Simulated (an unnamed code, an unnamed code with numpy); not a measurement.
# Band extrema and thermoelectric coefficients of CaO (Lime), part 2 of 2

Aim: where do the bands of CaO (Lime) have their extrema, how heavy are electrons and holes, and what Seebeck coefficient follows?

unnamed code; DFT PBE, scalar-relativistic, plane waves, PAW; PAW set soft_1.

So far, gap on the ground-state mesh (eV): step 2 (a first look on a coarse mesh) 3.66; step 5 (k-mesh 8×8×8, smearing width 0.01 eV, other band count) 3.66.

## Step 6: Transport from the interpolated bands

Boltzmann transport with one relaxation time: doping only moves the chemical potential, and τ drops out of the Seebeck and Hall coefficients.

This step: DFT PBE, scalar-relativistic, plane waves, PAW; PAW set soft_1 (unnamed code with numpy post-processing).

Numbers from this step:

| Item | Value |
| --- | --- |
| hole density-of-states mass at 300 K | 3.25 m_e, all valleys |
| electron density-of-states mass at 300 K | 1.38 m_e, all valleys; rough where light |
| gap used | 3.655 eV |

Rigid bands, constant relaxation time; rows that the mesh does not resolve are left out; x, y and z agree. Transport, by row, the first 40 of 48 rows:

| T (K) | doping (cm^-3, + holes) | mu - E_VBM (eV) | S x (uV/K) | sigma/tau x (1/(Ω m s)) | kappa_e/tau x (W/(m K s)) | S² sigma/tau x (W/(m K² s)) | R_H, B along z (cm³/C) | Lorenz number (1e-8 V²/K²) | conductivity mass (m_e) | minority/majority carriers | mean S with tau ~ 1/DOS (uV/K) |
| --- | --- | --- | --- | --- | --- | --- | --- | --- | --- | --- | --- |
| 300 | -1.00e21 | 3.915 | -41.3 | 4.57e19 | 3.26e14 | 7.77e10 | -0.00571 | 2.38 | 0.617 | 2.50e-67 | -25.1 |
| 300 | -3.00e20 | 3.77 | -85.4 | 1.44e19 | 9.46e13 | 1.05e11 | -0.019 | 2.19 | 0.588 | 2.30e-64 | -58 |
| 300 | -1.00e20 | 3.701 | -152.1 | 4.87e18 | 2.93e13 | 1.13e11 | -0.0569 | 2.01 | 0.578 | 9.90e-63 | -114.4 |
| 300 | -3.00e19 | 3.654 | -244.1 | 1.47e18 | 8.33e12 | 8.74e10 | -0.19 | 1.89 | 0.576 | 2.00e-61 | -201.1 |
| 300 | -1.00e19 | 3.622 | -335.2 | 4.90e17 | 2.72e12 | 5.50e10 | -0.569 | 1.85 | 0.576 | 2.10e-60 | -290.5 |
| 300 | -3.00e18 | 3.589 | -437.7 | 1.47e17 | 8.10e11 | 2.81e10 | -1.89 | 1.84 | 0.575 | 2.50e-59 | -392.3 |
| 300 | -1.00e18 | 3.56 | -532 | 4.90e16 | 2.69e11 | 1.39e10 | -5.68 | 1.83 | 0.575 | 2.30e-58 | -486.4 |
| 300 | -1.00e17 | 3.5 | -730.3 | 4.90e15 | 2.69e10 | 2.61e9 | -56.8 | 1.83 | 0.575 | 2.30e-56 | -684.6 |
| 300 | 1.00e17 | 0.1885 | 855.8 | 1.96e15 | 1.11e10 | 1.44e9 | 65.6 | 1.89 | 1.44 | 2.30e-56 | 798 |
| 300 | 1.00e18 | 0.1289 | 657.4 | 1.96e16 | 1.11e11 | 8.47e9 | 6.56 | 1.89 | 1.44 | 2.30e-58 | 599.7 |
| 300 | 3.00e18 | 0.1004 | 562.9 | 5.88e16 | 3.33e11 | 1.86e10 | 2.19 | 1.89 | 1.44 | 2.60e-59 | 505.2 |
| 300 | 1.00e19 | 0.0689 | 459.5 | 1.96e17 | 1.11e12 | 4.14e10 | 0.655 | 1.89 | 1.44 | 2.30e-60 | 402.4 |
| 300 | 3.00e19 | 0.0394 | 366.1 | 5.87e17 | 3.34e12 | 7.87e10 | 0.217 | 1.9 | 1.44 | 2.40e-61 | 310.2 |
| 300 | 1.00e20 | 0.0046 | 266.1 | 1.95e18 | 1.12e13 | 1.38e11 | 0.0644 | 1.91 | 1.44 | 1.90e-62 | 214.3 |
| 300 | 3.00e20 | -0.0339 | 180.5 | 5.83e18 | 3.45e13 | 1.90e11 | 0.0209 | 1.97 | 1.45 | 1.40e-63 | 136.3 |
| 300 | 1.00e21 | -0.0972 | 101.1 | 1.90e19 | 1.22e14 | 1.94e11 | 0.00601 | 2.14 | 1.48 | 3.70e-65 | 65.4 |
| 600 | -1.00e21 | 3.907 | -79.8 | 4.55e19 | 6.08e14 | 2.90e11 | -0.00571 | 2.23 | 0.619 | 7.20e-34 | -52.1 |
| 600 | -3.00e20 | 3.751 | -149 | 1.42e19 | 1.72e14 | 3.14e11 | -0.019 | 2.02 | 0.598 | 4.90e-32 | -110.5 |
| 600 | -1.00e20 | 3.664 | -231.1 | 4.78e18 | 5.48e13 | 2.55e11 | -0.057 | 1.91 | 0.59 | 7.90e-31 | -187.1 |
| 600 | -3.00e19 | 3.591 | -330.2 | 1.44e18 | 1.61e13 | 1.57e11 | -0.19 | 1.86 | 0.587 | 1.10e-29 | -283.7 |
| 600 | -1.00e19 | 3.531 | -423.5 | 4.80e17 | 5.32e12 | 8.61e10 | -0.57 | 1.85 | 0.587 | 1.00e-28 | -376.3 |
| 600 | -3.00e18 | 3.468 | -526.8 | 1.44e17 | 1.59e12 | 4.00e10 | -1.9 | 1.84 | 0.586 | 1.20e-27 | -479.3 |
| 600 | -1.00e18 | 3.41 | -621.3 | 4.81e16 | 5.30e11 | 1.86e10 | -5.7 | 1.84 | 0.586 | 1.10e-26 | -573.7 |
| 600 | -1.00e17 | 3.291 | -819.7 | 4.81e15 | 5.30e10 | 3.23e9 | -57 | 1.84 | 0.586 | 1.10e-24 | -772.1 |
| 600 | 1.00e17 | 0.4373 | 952.4 | 1.86e15 | 2.18e10 | 1.69e9 | 62 | 1.95 | 1.51 | 1.10e-24 | 891.5 |
| 600 | 1.00e18 | 0.3182 | 754 | 1.86e16 | 2.18e11 | 1.06e10 | 6.2 | 1.95 | 1.51 | 1.10e-26 | 693.1 |
| 600 | 3.00e18 | 0.2613 | 659.3 | 5.59e16 | 6.55e11 | 2.43e10 | 2.07 | 1.95 | 1.51 | 1.20e-27 | 598.5 |
| 600 | 1.00e19 | 0.1988 | 555.7 | 1.86e17 | 2.18e12 | 5.76e10 | 0.62 | 1.95 | 1.51 | 1.10e-28 | 495 |
| 600 | 3.00e19 | 0.1413 | 461.4 | 5.59e17 | 6.56e12 | 1.19e11 | 0.207 | 1.96 | 1.51 | 1.20e-29 | 400.9 |
| 600 | 1.00e20 | 0.0767 | 359 | 1.86e18 | 2.20e13 | 2.40e11 | 0.0618 | 1.97 | 1.52 | 1.00e-30 | 299 |
| 600 | 3.00e20 | 0.0133 | 268.1 | 5.54e18 | 6.67e13 | 3.98e11 | 0.0205 | 2.01 | 1.53 | 9.80e-32 | 209.2 |
| 600 | 1.00e21 | -0.0707 | 176.6 | 1.80e19 | 2.30e14 | 5.61e11 | 0.00606 | 2.13 | 1.57 | 5.80e-33 | 118.8 |
| 900 | -1.00e21 | 3.893 | -113 | 4.52e19 | 8.57e14 | 5.76e11 | -0.00572 | 2.11 | 0.624 | 1.50e-22 | -78.1 |
| 900 | -3.00e20 | 3.72 | -194.5 | 1.39e19 | 2.45e14 | 5.27e11 | -0.019 | 1.95 | 0.607 | 4.80e-21 | -151.3 |
| 900 | -1.00e20 | 3.61 | -281.8 | 4.69e18 | 7.95e13 | 3.72e11 | -0.0571 | 1.88 | 0.601 | 6.00e-20 | -235 |
| 900 | -3.00e19 | 3.508 | -382.8 | 1.41e18 | 2.36e13 | 2.07e11 | -0.19 | 1.86 | 0.599 | 7.40e-19 | -334.7 |
| 900 | -1.00e19 | 3.42 | -476.7 | 4.71e17 | 7.84e12 | 1.07e11 | -0.571 | 1.85 | 0.598 | 6.90e-18 | -428.1 |
| 900 | -3.00e18 | 3.326 | -580.2 | 1.41e17 | 2.35e12 | 4.76e10 | -1.9 | 1.85 | 0.598 | 7.80e-17 | -531.4 |
| 900 | -1.00e18 | 3.24 | -674.8 | 4.71e16 | 7.82e11 | 2.14e10 | -5.71 | 1.85 | 0.598 | 7.00e-16 | -626 |
| 900 | -1.00e17 | 3.061 | -873.1 | 4.71e15 | 7.82e10 | 3.59e9 | -57.1 | 1.85 | 0.598 | 7.00e-14 | -824.4 |

Mean of the diagonal. Seebeck coefficient against p-type doping:

```
p-type doping (cm^-3)  300 K (μV/K)  600 K (μV/K)  900 K (μV/K)
               1.0e17           856           952          1019
               1.0e18           657           754           820
               3.0e18           563           659           726
               1.0e19           460           556           622
               3.0e19           366           461           528
               1.0e20           266           359           425
               3.0e20           180           268           333
               1.0e21           101           177           237
```

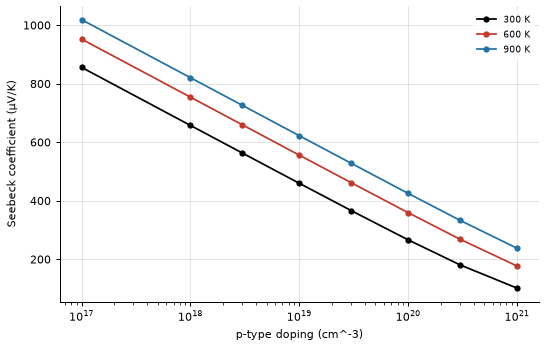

Seebeck coefficient against p-type doping.

The density of states has structure finer than the step of the table below, so its rows give means over 0.5 eV, whole bins alone (the curve runs from -1.5 to 5.14 eV). Peaks (eV: height): -1.10: 9.52.

Table of density of states by energy, zero at the valence-band maximum; means over each step:

```csv
energy (eV),density of states (states/eV/cell)
-1.0,5.40
-0.5,2.62
0.0,0.245
0.5,0
1.0,0
1.5,0
2.0,0
2.5,0
3.0,0
3.5,0.0122
4.0,0.191
4.5,0.350
```

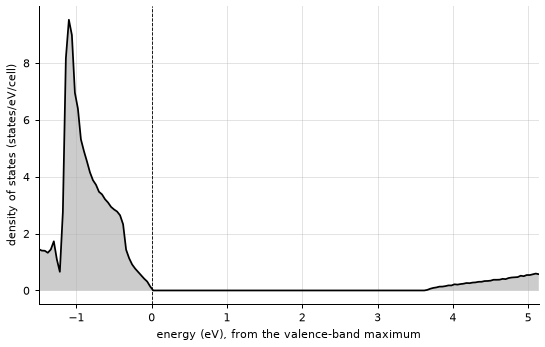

Density of states, plotted against energy.

Settings: bands on 18×18×18 points, 1247 star functions (5 a point), sums on 108×108×108; no shift of the gap.

The thermal density-of-states mass of electrons, 1.4 mₑ, agrees with 1.3 mₑ from the curvature and the valley count.

## Step 7: What came out

- gap: 3.655 eV, indirect
- valence-band maximum: Γ
- conduction-band minimum: X
- electron masses (mₑ): 0.439, 0.439, 1.42
- electron valleys: 3
- hole masses along [100], from the top branch down (mₑ): 2.86, 2.86, 0.352
- hole masses along [111], from the top branch down (mₑ): 1.34, 1.34, 0.488
- Seebeck coefficient at 300 K, n-type 1e19 cm⁻³ (x, y, z): -335, -335, -335 µV/K
- Seebeck coefficient at 300 K, p-type 1e19 cm⁻³ (x, y, z): 460, 460, 460 µV/K

What this shows: CaO (Lime) has an indirect gap of 3.66 eV at this level, from Γ to X, with conductivity masses of 0.57 mₑ (from the curvature) for electrons and 1.4 mₑ (thermal average) for holes. The conduction valley is strongly anisotropic: its heaviest mass is 3.2 times its lightest. The valence top is 3-fold degenerate, so holes have several branches whose masses depend on direction. At 1e20 cm⁻³ and 300 K the power factor over τ is larger for holes, by a factor of 1.2; equal relaxation times are assumed, which favours heavy bands. Between 1e17 and 1e18 cm⁻³ the Seebeck coefficient of holes falls by 198 µV/K, the (k/e) ln 10 = 198 µV/K a decade of a non-degenerate gas. Semilocal functionals usually give gaps that are too small, and light masses that are too light along with them. The cell is held at the given size, where this functional leaves a pressure of 1.2 GPa; gaps, masses and elastic constants belong to that cell. Without spin–orbit coupling the valence top is threefold; the coupling would split off one band and change the heavy-hole masses. Heavy hole masses rest on level differences of a few meV, which the changing plane-wave count disturbs at this cutoff; they can be off by a quarter.

Wall times in the study that this comes from, which may hold more runs than are used here (unnamed code, PBE, CaO, 2 atoms, cutoff 420 eV), all on 4 threads of Arm Neoverse V2, shared host:

| run | k-mesh | dense mesh | wall time |
| --- | --- | --- | --- |
| SCF | 6×6×6 | – | 0.23 s |
| SCF | 8×8×8 | – | 0.35 s |
| SCF, dense-mesh levels and bands, from a saved state | 8×8×8 | 18×18×18 | 0.9 s |
| SCF and states at listed k-points, from a saved state | 8×8×8 | – | 0.73 s |

Each time is that of one step. Some steps read the files of earlier runs, which need not all be listed here.

[Launcher and loader lines and one remark on files are left out of these logs.]

[Logs are printed without paths, hosts, clocks, repeated set-up lines and the standing remarks that a program may print on its own settings, such as how far it seeks lower states.]

[Hosts, paths, dates, database ids (printed as entryN), source tags and the programs' standing remarks are cut or masked in the printed files.]
